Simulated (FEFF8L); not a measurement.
# YAlCu: extended fine structure at the Al K edge

YAlCu (space group P6̄2m, No. 189); a = 7.020 Å and c = 4.004 Å. The EXAFS of the Al atoms was computed with FEFF from the structure: scattering paths within 5.3 Å, amplitude factor 1. Left: the oscillations, weighted by k². Right: the size of their Fourier transform over k from 3 to 10 1/Å. Ticks at the foot mark the neighbours' distances.

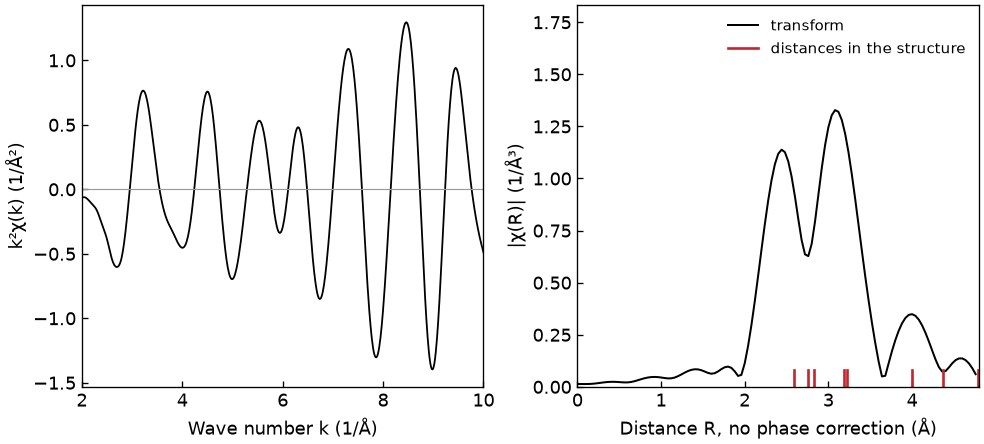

The nearest neighbours are two Cu at 2.58 Å, two Cu at 2.76 Å, two Al at 2.83 Å and six Y at 3.19 to 3.22 Å. The transform's peaks needn't stand at these distances: no phase correction is made, shells interfere, scattering over several neighbours adds peaks of its own, and a heavy neighbour alone can give two peaks. The highest peak lies at 3.09 Å. The damping is that of 20 K in a Debye model with an assumed Debye temperature of 310 K. As all pairs share one Debye temperature, stiff bonds come out too soft and soft ones too stiff. The cell comes from a calculation, not from diffraction.

The run (FEFF8L, EXAFS paths, YAlCu, core hole full) took 10 s on 1 thread of Arm Neoverse V2, shared host.
